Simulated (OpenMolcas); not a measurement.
## Ag³⁺: multiconfigurational calculation

Ag³⁺. Computed at this level: state-averaged CASSCF, active space 8 electrons in the shell 4d, basis ANO-R3, X2C scalar Hamiltonian, spin-orbit coupling by RASSI with atomic mean-field integrals (OpenMolcas).

### Input
```
&GATEWAY
Coord
1

Ag 0.0 0.0 0.0
Basis=ANO-R3
Group=XYZ
NoMove
AngMom=0.0 0.0 0.0
AMFI
&SEWARD
&RASSCF
FileOrb=start.orb
Symmetry=1
Spin=3
nActEl=8 0 0
Inactive=9 9
Ras2=5 0
CIRoot=10 10 1
SDav=10
CIMx=300
Iter=120 100
PrWF=0.3
OrbListing=Nothing
MaxOrb=0
Atom
>>> COPY $Project.JobIph JOB001
&RASSCF
FileOrb=start.orb
Symmetry=1
Spin=1
nActEl=8 0 0
Inactive=9 9
Ras2=5 0
CIRoot=15 15 1
SDav=15
CIMx=300
Iter=120 100
PrWF=0.3
OrbListing=Nothing
MaxOrb=0
Atom
>>> COPY $Project.JobIph JOB002
&RASSI
NrOfJobIphs=2 10 14
1 2 3 4 5 6 7 8 9 10
1 2 3 4 5 6 7 8 9 10 11 12 13 14
IphNames
JOB001
JOB002
EJob
SpinOrbit
DIPRint=1.0
SOCoupling=1000.0
Subsets=2
MEES
Property=10
'ANGMOM' 1 'ANGMOM' 2 'ANGMOM' 3 'MLTPL  1' 1 'MLTPL  1' 2 'MLTPL  1' 3
'AMFI' 1 'AMFI' 2 'AMFI' 3 'MLTPL  2' 6
SOProperty=3
'ANGMOM' 1 'ANGMOM' 2 'ANGMOM' 3
```

The file start.orb holds starting orbitals from an earlier step. A driver script formed the levels outside the program, from RASSI's spin-orbit matrix and the active-space energies, averaged over the components of each term or state.

Hardware: 1 thread of Intel Xeon (Granite Rapids), 128 GiB of memory available, shared host.

Launched with:
```bash
OMP_NUM_THREADS=1 MOLCAS_MEM=2252 MOLCAS_PROJECT=a pymolcas a.inp > a.log  # once for each step of the input, in one work folder
```

### Log (extracts)
```
--- SEWARD ---
Basis set label: AG.ANO-R...8S6P5D3F2G1H.

      Electronic valence basis set:
      ------------------
      Associated Effective Charge  47.000000 au
      Associated Actual Charge     47.000000 au
      Nuclear Model: Finite nucleus - Gaussian distribution
        Gaussian exponent, Xi/bohr**(-2):  2.03890E+08

      Shell  nPrim  nBasis  Cartesian Spherical Contaminant
         s      23       8        X
         p      16       6        X
         d      12       5                 X
         f       6       3                 X
         g       5       2                 X
         h       3       1                 X
                  Relativistic X2C integrals
                  Atomic mean-field integrals
--- RASSCF ---
Wave function specifications:
      -----------------------------

      Number of closed shell electrons          36
      Number of electrons in active shells       8
      Max number of holes in RAS1 space          0
      Max nr of electrons in RAS3 space          0
      Number of inactive orbitals               18
      Number of active orbitals                  5
      Number of secondary orbitals              78
      Spin quantum number                      1.0
      State symmetry                             1
Orbital specifications:
      -----------------------

      Symmetry species                           1   2
                                                ag  au
      Frozen orbitals                            0   0
      Inactive orbitals                          9   9
      Active orbitals                            5   0
      RAS1 orbitals                              0   0
      RAS2 orbitals                              5   0
      RAS3 orbitals                              0   0
      Secondary orbitals                        37  41
      Deleted orbitals                           0   0
      Number of basis functions                 51  50
      Number of CSFs                            10
      Number of root(s) required                10
      Iter CI   SX   CI       RASSCF       Energy    max ROT     max BLB   max BLB  Level Ln srch  Step   QN
          iter iter root      energy       change     param      element    value   shift minimum  type update
 Nr of preliminary CI iterations:   1
      Total energies have been shifted. Add                -5000.00 au
        1   1   10    0  -310.40606537    0.00E+00   1.25E-01*  12  21 1  4.49E-01*  0.00   0.00    SX    NO
        2   1   10    0  -310.63945678   -2.33E-01*  2.75E-02    8  14 2  2.18E-01*  0.00   0.00    SX    NO
        3   1    9    0  -310.66536380   -2.59E-02*  2.18E-02    9  15 2 -8.98E-02*  0.00   0.00    SX    NO
        4   1    9    0  -310.67183603   -6.47E-03*  1.14E-02    9  15 2  5.46E-02*  0.00   0.00    SX    NO
        5   1    9    0  -310.67378490   -1.95E-03*  4.12E-03    7  13 2 -2.98E-02*  0.00   0.64    QN   YES
        6   1    7    0  -310.67468416   -8.99E-04*  1.08E-04    9  15 2 -5.33E-04*  0.00   1.02    QN   YES
        7   1    5    0  -310.67468459   -4.34E-07*  2.16E-06    9  15 2  1.64E-05   0.00   1.00    QN   YES
        8   1    3    0  -310.67468460   -2.13E-10  -2.88E-07    9  16 1  2.58E-06   0.00   1.15    QN   YES
      Convergence after  8 iterations
        9   1    3    0  -310.67468460   -6.37E-12  -2.88E-07   12  31 1  1.81E-07   0.00   1.15    QN   YES
      Natural orbitals and occupation numbers for root  1
      sym 1:   1.169669   1.169669   1.830331   1.830331   2.000000
      Natural orbitals and occupation numbers for root  2
      sym 1:   1.011423   2.000000   1.011423   1.988577   1.988577
      Natural orbitals and occupation numbers for root  3
      sym 1:   1.915693   1.084307   2.000000   1.915693   1.084307
::    RASSCF root number  1 Total energy:  -5310.69616688
::    RASSCF root number  2 Total energy:  -5310.69616688
::    RASSCF root number  3 Total energy:  -5310.69616688
::    RASSCF root number  4 Total energy:  -5310.69616688
::    RASSCF root number  5 Total energy:  -5310.69616688
::    RASSCF root number  6 Total energy:  -5310.69616688
::    RASSCF root number  7 Total energy:  -5310.69616688
::    RASSCF root number  8 Total energy:  -5310.62455926
::    RASSCF root number  9 Total energy:  -5310.62455926
::    RASSCF root number 10 Total energy:  -5310.62455926
--- RASSCF ---
Wave function specifications:
      -----------------------------

      Number of closed shell electrons          36
      Number of electrons in active shells       8
      Max number of holes in RAS1 space          0
      Max nr of electrons in RAS3 space          0
      Number of inactive orbitals               18
      Number of active orbitals                  5
      Number of secondary orbitals              78
      Spin quantum number                      0.0
      State symmetry                             1
Orbital specifications:
      -----------------------

      Symmetry species                           1   2
                                                ag  au
      Frozen orbitals                            0   0
      Inactive orbitals                          9   9
      Active orbitals                            5   0
      RAS1 orbitals                              0   0
      RAS2 orbitals                              5   0
      RAS3 orbitals                              0   0
      Secondary orbitals                        37  41
      Deleted orbitals                           0   0
      Number of basis functions                 51  50
      Number of CSFs                            15
      Number of root(s) required                15
      Iter CI   SX   CI       RASSCF       Energy    max ROT     max BLB   max BLB  Level Ln srch  Step   QN
          iter iter root      energy       change     param      element    value   shift minimum  type update
 Nr of preliminary CI iterations:   1
      Total energies have been shifted. Add                -5000.00 au
        1   1    6    0  -310.60191098    0.00E+00  -2.41E-03   12  21 1 -6.54E-03*  0.00   0.00    SX    NO
        2   1    8    0  -310.60199720   -8.62E-05*  5.20E-04    7  13 2 -3.43E-03*  0.00   0.00    SX    NO
        3   1    8    0  -310.60200257   -5.37E-06*  3.43E-04    7  13 2  1.36E-03*  0.00   0.00    SX    NO
        4   1    8    0  -310.60200404   -1.47E-06*  1.80E-04    7  13 2 -8.46E-04*  0.00   0.00    SX    NO
        5   1    7    0  -310.60200451   -4.66E-07*  6.56E-05    7  13 2  4.65E-04*  0.00   0.64    QN   YES
        6   1    3    0  -310.60200473   -2.19E-07* -2.11E-07    9  16 1 -1.24E-06   0.00   1.00    QN   YES
        7   1    2    0  -310.60200473   -3.64E-12  -3.07E-08    7  13 2 -2.08E-07   0.00   1.03    QN   YES
      Convergence after  7 iterations
        8   1    2    0  -310.60200473    7.28E-12  -3.07E-08   12  26 1 -1.15E-07   0.00   1.03    QN   YES
      Natural orbitals and occupation numbers for root  1
      sym 1:   1.436055   1.909662   1.797141   1.428571   1.428571
      Natural orbitals and occupation numbers for root  2
      sym 1:   1.428571   1.475109   1.428571   1.969227   1.698521
      Natural orbitals and occupation numbers for root  3
      sym 1:   1.998431   1.428571   1.598109   1.546317   1.428571
::    RASSCF root number  1 Total energy:  -5310.63380845
::    RASSCF root number  2 Total energy:  -5310.63380845
::    RASSCF root number  3 Total energy:  -5310.63380845
::    RASSCF root number  4 Total energy:  -5310.63380845
::    RASSCF root number  5 Total energy:  -5310.63380845
::    RASSCF root number  6 Total energy:  -5310.60046623
::    RASSCF root number  7 Total energy:  -5310.60046623
::    RASSCF root number  8 Total energy:  -5310.60046623
::    RASSCF root number  9 Total energy:  -5310.60046623
::    RASSCF root number 10 Total energy:  -5310.60046623
::    RASSCF root number 11 Total energy:  -5310.60046623
::    RASSCF root number 12 Total energy:  -5310.60046623
::    RASSCF root number 13 Total energy:  -5310.60046623
::    RASSCF root number 14 Total energy:  -5310.60046623
::    RASSCF root number 15 Total energy:  -5310.45683256
--- RASSI ---
SPIN-FREE ENERGIES:
  (Shifted by EMIN (a.u.) =      -5310.6961668804)

 SF State       Relative EMIN(au)   Rel lowest level(eV)    D:o, cm**(-1)      L_eff

     1             0.0000000000        0.0000000000              0.0000         3.0
     2             0.0000000000        0.0000000000              0.0000         3.0
     3             0.0000000000        0.0000000000              0.0000         3.0
     4             0.0000000000        0.0000000000              0.0000         3.0
     5             0.0000000000        0.0000000000              0.0000         3.0
     6             0.0000000000        0.0000000000              0.0000         3.0
     7             0.0000000000        0.0000000000              0.0000         3.0
    11             0.0623584270        1.6968592430          13686.0928         2.0
    12             0.0623584270        1.6968592430          13686.0928         2.0
    13             0.0623584270        1.6968592430          13686.0928         2.0
    14             0.0623584270        1.6968592430          13686.0928         2.0
    15             0.0623584270        1.6968592430          13686.0928         2.0
    10             0.0716076176        1.9485425410          15716.0555         1.0
     8             0.0716076176        1.9485425410          15716.0555         1.0
     9             0.0716076176        1.9485425410          15716.0555         1.0
    16             0.0957006513        2.6041473874          21003.8652         4.0
    17             0.0957006513        2.6041473874          21003.8652         4.0
    18             0.0957006513        2.6041473874          21003.8652         4.0
    19             0.0957006513        2.6041473874          21003.8652         4.0
    20             0.0957006513        2.6041473874          21003.8652         4.0
    21             0.0957006513        2.6041473874          21003.8652         4.0
    22             0.0957006513        2.6041473874          21003.8652         4.0
    23             0.0957006513        2.6041473874          21003.8652         4.0
    24             0.0957006513        2.6041473874          21003.8652         4.0
     Dipole printing threshold changed to   1.00000000E+00
Eigenvalues of complex Hamiltonian:
   -----------------------------------
  (Shifted by EMIN (a.u.) =      -5310.6961668804)

 SO State       Relative EMIN(au)   Rel lowest level(eV)    D:o, cm**(-1)     J-value

     1            -0.0140008109        0.0000000000              0.0000         3.3
     2            -0.0140008109        0.0000000000              0.0000         2.9
     3            -0.0140008109        0.0000000000              0.0000         3.7
     4            -0.0140008109        0.0000000000              0.0000         2.9
     5            -0.0140008109        0.0000000000              0.0000         3.1
     6            -0.0140008109        0.0000000000              0.0000         3.2
     7            -0.0140008109        0.0000000000              0.0000         3.2
     8            -0.0140008109        0.0000000000              0.0000         3.1
     9            -0.0140008109        0.0000000000              0.0000         3.2
    10             0.0044280486        0.5014748129           4044.6671         2.5
    11             0.0044280486        0.5014748129           4044.6671         2.7
    12             0.0044280486        0.5014748129           4044.6671         2.4
    13             0.0044280486        0.5014748129           4044.6671         2.5
    14             0.0044280486        0.5014748129           4044.6671         1.6
    15             0.0044280486        0.5014748129           4044.6671         2.1
    16             0.0044280486        0.5014748129           4044.6671         2.6
    17             0.0135829486        0.7505923342           6053.9355         1.4
    18             0.0135829486        0.7505923342           6053.9355         1.6
    19             0.0135829486        0.7505923342           6053.9355         1.8
    20             0.0135829486        0.7505923342           6053.9355         1.7
    21             0.0135829486        0.7505923342           6053.9355         1.4
    22             0.0544845240        1.8635809005          15030.7936         1.5
    23             0.0544845240        1.8635809005          15030.7936         1.7
    24             0.0544845240        1.8635809005          15030.7936         2.0
    25             0.0544845240        1.8635809005          15030.7936         1.2
    26             0.0544845240        1.8635809005          15030.7936         1.3
    27             0.0760356662        2.4500173539          19760.7226         0.9
    28             0.0760356662        2.4500173539          19760.7226         0.6
    29             0.0760356662        2.4500173539          19760.7226         0.7
    30             0.0791827177        2.5356529879          20451.4206         1.7
    31             0.0791827177        2.5356529879          20451.4206         1.2
    32             0.0791827177        2.5356529879          20451.4206         1.7
    33             0.0791827177        2.5356529879          20451.4206         1.1
    34             0.0791827177        2.5356529879          20451.4206         1.9
    35             0.0804637148        2.5705106943          20732.5669         0.0
    36             0.0964173164        3.0046303110          24233.9778         3.1
    37             0.0964173164        3.0046303110          24233.9778         3.1
    38             0.0964173164        3.0046303110          24233.9778         3.3
    39             0.0964173164        3.0046303110          24233.9778         3.2
    40             0.0964173164        3.0046303110          24233.9778         3.5
    41             0.0964173164        3.0046303110          24233.9778         3.8
Weights of the five most important spin-orbit-free states for each spin-orbit state.

 SO State  Total energy (au)           Spin-free states, spin, and weights
 -------------------------------------------------------------------------------------------------------
    1        -0.014001       7 1.0  0.3249    5 1.0  0.2077    2 1.0  0.1913    6 1.0  0.1785    3 1.0  0.0392
    2        -0.014001       5 1.0  0.2860    7 1.0  0.2096    6 1.0  0.1704    1 1.0  0.1021    2 1.0  0.0898
    3        -0.014001       7 1.0  0.2790    3 1.0  0.1989    5 1.0  0.1894    6 1.0  0.1501    1 1.0  0.0847
    4        -0.014001       5 1.0  0.2270    7 1.0  0.1894    6 1.0  0.1703    1 1.0  0.1288    3 1.0  0.1251
    5        -0.014001       4 1.0  0.4725    6 1.0  0.1755    1 1.0  0.1258    3 1.0  0.0772    5 1.0  0.0499
    6        -0.014001       6 1.0  0.2533    1 1.0  0.1831    3 1.0  0.1693    2 1.0  0.1347    4 1.0  0.1010
    7        -0.014001       3 1.0  0.2695    1 1.0  0.2018    2 1.0  0.1563    5 1.0  0.1410    4 1.0  0.1282
    8        -0.014001       3 1.0  0.2124    1 1.0  0.1983    2 1.0  0.1933    4 1.0  0.1795    7 1.0  0.0938
    9        -0.014001       2 1.0  0.3319    1 1.0  0.2349    4 1.0  0.2006    3 1.0  0.1016    6 1.0  0.0618
   10         0.004428       7 1.0  0.3754    5 1.0  0.2204    3 1.0  0.1005    4 1.0  0.0949    2 1.0  0.0889
   11         0.004428       7 1.0  0.2901    2 1.0  0.1796    4 1.0  0.1422    6 1.0  0.1333    3 1.0  0.0914
   12         0.004428       6 1.0  0.1975    7 1.0  0.1973    2 1.0  0.1578    5 1.0  0.1295    1 1.0  0.1193
```

### Spin-orbit levels, grouped by J and assigned

```csv
Configuration,Level,E (eV),LS purity (%),Landé g
4d⁸,³F₄,0,99,1.249
4d⁸,³F₃,0.5015,100,1.084
4d⁸,³F₂,0.7506,91,0.697
4d⁸,"J = 2 (even, mixed)",1.864,47,1.216
4d⁸,³P₁,2.450,100,1.501
4d⁸,"J = 2 (even, mixed)",2.536,52,1.254
4d⁸,³P₀,2.571,100,–
4d⁸,¹G₄,3.005,99,1.002
```

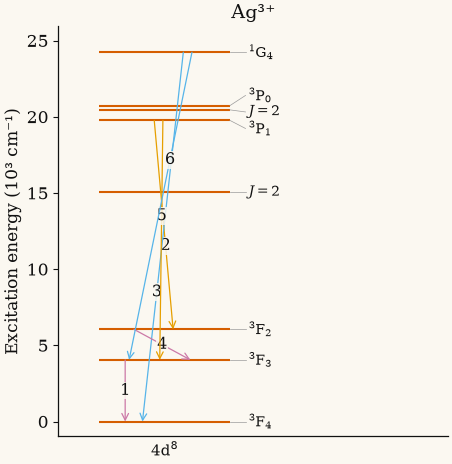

Figure 1. Levels of Ag³⁺ (silver, Z = 47) with 6 numbered transitions. Rates are at computed energies.

```tsv
No.	Upper	Lower	Type	λ (vacuum)	A (s⁻¹)
1	4d⁸ ³F₃	4d⁸ ³F₄	M1	2.47 µm	1.7
2	4d⁸ ³P₁	4d⁸ ³F₂	M1	730 nm	0.28
3	4d⁸ ¹G₄	4d⁸ ³F₄	M1	413 nm	3.1
4	4d⁸ ³F₂	4d⁸ ³F₃	M1	4.98 µm	0.27
5	4d⁸ ³P₁	4d⁸ ³F₃	E2	636 nm	0.11
6	4d⁸ ¹G₄	4d⁸ ³F₃	M1	495 nm	1.1
```

Line 3 has the largest rate; it falls in the visible region.

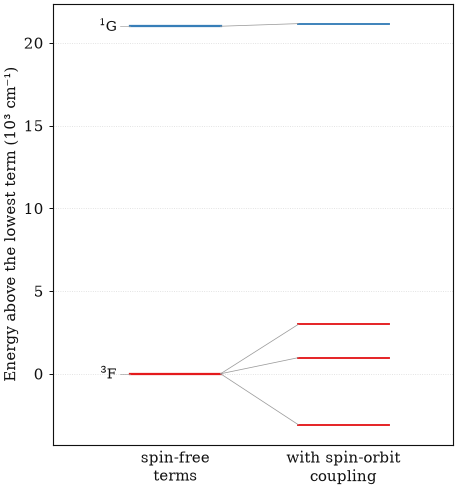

Figure 2. Terms of Ag³⁺ without and with spin-orbit coupling; the J values are left off. ³F (at 0) splits over 6,050 cm⁻¹ into J = 4, 3, 2 from the bottom up (inverted); ¹G (at 21,000 cm⁻¹) gives the one level J = 4. The ground level lies 3,070 cm⁻¹ below the lowest term.

### Results in brief

```
                                 quantity                                  value
                                  outcome                              converged
                             lowest level                                4d⁸ ³F₄
                      first excited level  4d⁸ ³F₃, 4,045 cm⁻¹ (measured: 4,172)
      energy of the lowest spin-free term                    −5310.69617 hartree
    energy of the lowest spin-orbit level                    −5310.71017 hartree
largest spread among components of a term                               0.0 cm⁻¹
                                wall time                                  5.7 s
```

### Notes

Against measured levels the run misses widely: 4d8 3P J = 0 comes out at 20,733 cm⁻¹ where 16,092 cm⁻¹ is measured. Without dynamic correlation the splittings between terms come out too large, often by 20 to 50 %. Caveats: only configurations of the active space are included; spin-free states above about 53,000 cm⁻¹ are left out of the spin-orbit step; levels of higher terms that fall inside the range are not drawn.
